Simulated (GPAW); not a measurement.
# Li K edge and coordination

How does the coordination of the absorber show at the Li K edge?

Each spectrum comes from a core-hole supercell calculation (GPAW, LDA (with +U on some cations), full core hole (charged cell), supercells with 5.6 to 6.3 Å between holes, Gaussian full width 0.9 eV up to 4 eV, rising linearly to 3.5 eV at 25 eV). Logs are left out.

**1. The absorbers**

| crystal | absorber's surroundings | own zero (eV) | rising edge (eV) | first and strongest maxima up to 24 eV above its own zero, eV (height) |
| --- | --- | --- | --- | --- |
| Li2O (Fm-3m) | 4 O at 2.00 Å (tetrahedral, site symmetry -43m) | 55.2 | 55.7 | 1.7 eV (2.05), 5.0 eV (3.60), 12.4 eV (0.85) and 17.0 eV (1.05) |
| LiCuO2 (C2/m) | 4 O at 2.11 Å and 2 O at 2.12 Å (distorted octahedral, site symmetry 2/m) | 51.8 | 57.2 | 0.7 eV (0.21), 6.5 eV (2.03) and 8.5 eV (3.88) |

The rising edge is the photon energy at which the scaled intensity first reaches 0.6 (total-energy differences plus the lowest empty eigenvalue of the charged cell, less 3.3 eV, the free-atom term for the hole's spin; none where the hole was spin-polarised); it carries a common error. In the free atom LDA prices this hole about 1 eV below PBE, which is itself good to a few eV.

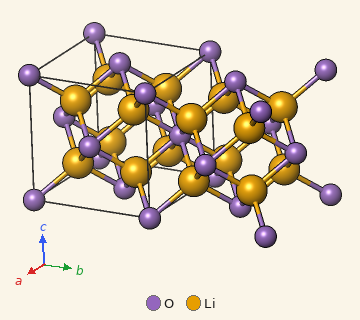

Li2O (Fm-3m) (oxygen purple, lithium orange). 1×2×1 conventional cells are drawn. Some periodic images of atoms are drawn too.

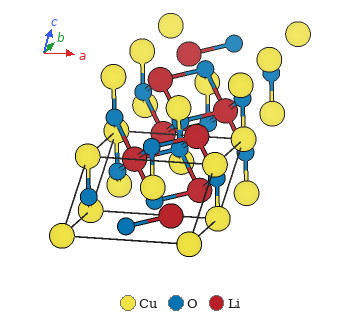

LiCuO2 (C2/m) (copper yellow, oxygen blue, lithium red). Bonds to atoms that aren't drawn are left out. 1×2×2 cells are drawn. Some periodic images of atoms are drawn too.

**2. The spectra**

Energy from 51.8 eV, the lowest zero; each curve has a mean of 1 over its first 20 eV:

| E (eV) | Li2O | LiCuO2 |
| --- | --- | --- |
| -2.0 | 0.00 | 0.00 |
| -0.5 | 0.00 | 0.01 |
| 1.0 | 0.00 | 0.18 |
| 2.5 | 0.00 | 0.00 |
| 4.0 | 0.73 | 0.01 |
| 5.5 | 1.82 | 0.85 |
| 7.0 | 0.44 | 1.88 |
| 8.5 | 3.58 | 3.88 |
| 10.0 | 1.24 | 2.05 |
| 11.5 | 0.50 | 1.32 |
| 13.0 | 0.31 | 0.80 |
| 14.5 | 0.59 | 0.76 |
| 16.0 | 0.85 | 0.68 |
| 17.5 | 0.64 | 0.45 |
| 19.0 | 0.78 | 0.32 |
| 20.5 | 1.05 | 0.35 |
| 22.0 | 0.81 | 0.39 |
| 23.5 | 0.54 | 0.40 |
| 25.0 | 0.35 | 0.41 |
| 26.5 | 0.25 | 0.40 |
| 28.0 | 0.25 | 0.40 |
| 29.5 | 0.24 | 0.43 |
| 31.0 | 0.21 | 0.44 |

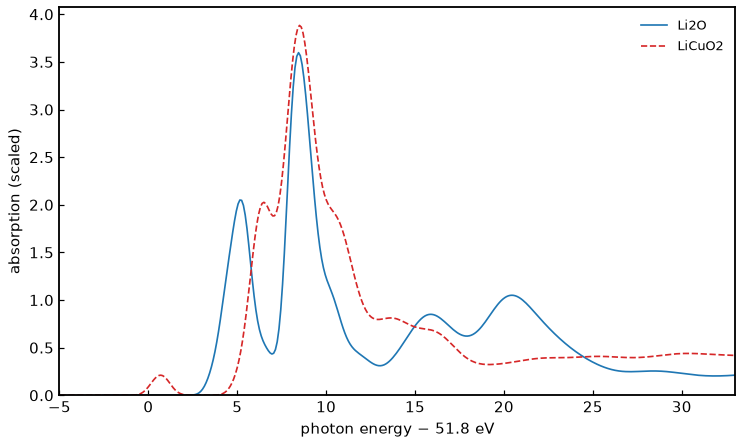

The Li K edges.

**3. Reading**

After the best relative shift (up to 4 eV allowed) the shapes differ by 50 % r.m.s. (of the curve's own r.m.s. level). Between 0 and 20 eV on the axis shown, they part most near 5.0 eV, where Li2O (Fm-3m) is higher by 1.7. The rising edges span 1.5 eV, lowest for Li2O (Fm-3m). The higher edge belongs to the site with more neighbours (6 against 4). A K edge sees empty p states on the absorber.

The hole lies in one spin channel, while the script sums the empty states of both and takes the lower zero; where the two channels are split, this blurs and shifts the curve. The starting moments shrank to 0.00 μB or less, so this is hardly a magnetic state. Lifetime broadening is put in by hand, and intensities beyond about 20 eV depend on it. Meshes are coarse enough for small ripples in Li2O (Fm-3m) and LiCuO2 (C2/m). All cells keep the holes under 6.5 Å apart, so shapes are probably not fully converged. The structures are entries of the Crystallography Open Database and the Materials Project (computed), used as given.

Wall times in the study that this comes from, which may hold more runs than are used here (GPAW, cutoff 500 eV), on shared hosts:

| run | level | formula | atoms | k-mesh | spectrum's k-mesh | empty bands | core hole | hardware | runs | wall time |
| --- | --- | --- | --- | --- | --- | --- | --- | --- | --- | --- |
| SCF | LDA+U, spin-polarised | LiCuO2 | 8 | 3×7×7 | – | – | – | 4 MPI ranks of Arm Neoverse V2 | 1 | 56 s |
| SCF | LDA+U, spin-polarised | LiCuO2 | 24 | 2×2×2 | – | – | – | 4 MPI ranks of Arm Neoverse V2 | 1 | 85 s |
| core-level spectrum | LDA+U, spin-polarised | LiCuO2 | 24 | 2×2×2 | 3×3×3 | 135 | FCH | 4 MPI ranks of Arm Neoverse V2 | 1 | 6.3 min |
| SCF | LDA | Li2O | 3 | 9×9×9 | – | – | – | 4 MPI ranks of Arm Neoverse V1 | 1 | 3.8 s |
| SCF | LDA | Li2O | 18 | 4×3×4 | – | – | – | 4 MPI ranks of Arm Neoverse V1 | 5 | 17 to 24 s each |
| core-level spectrum | LDA | Li2O | 18 | 4×3×4 | 5×5×5 | 90 | FCH | 4 MPI ranks of Arm Neoverse V1 | 1 | 93 s |

[Hosts, paths, dates, database ids (printed as entryN), source tags and the programs' standing remarks are cut or masked in the printed files.]
